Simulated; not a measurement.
# TlCl: ε₂ with and without spin–orbit coupling

TlCl, cubic, space group Pm3̄m (No. 221), with a = 3.834 Å. Both runs use PBE on 8 × 8 × 8 k-points, from independent transitions between the bands; one adds spin–orbit coupling. The plot shows ε₂.

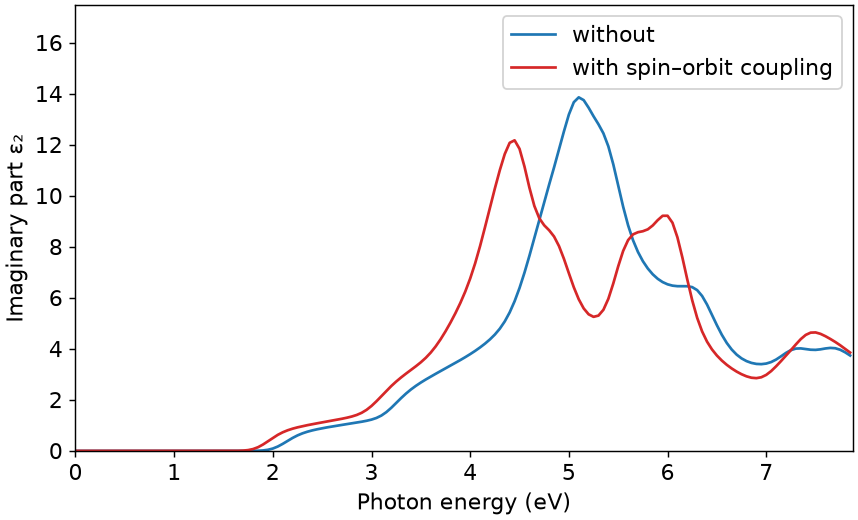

| run | smallest vertical gap (eV) | ε∞ |
| --- | --- | --- |
| without | 2.07 | 5.88 |
| with spin–orbit coupling | 1.90 | 6.15 |

The coupling changes the smallest vertical gap by −0.17 eV. In the range drawn the two curves lie at most 59 % of the tallest peak apart. Small bumps can be left over from the k-mesh. Excitons are missing, so measured absorption is stronger near its onset. Local fields are left out. PBE as a rule gives too small a gap.

Values given without a source come from calculations.

Wall times of the underlying runs (SCF and optical response, TlCl, 2 atoms, k-mesh 6×6×6, cutoff 420 eV, dense mesh 8×8×8), all on 4 threads of Intel Xeon Platinum 8488C (Sapphire Rapids), shared host:

| level | wall time |
| --- | --- |
| PBE | 4.5 s |
| PBE, spin-orbit | 33 s |
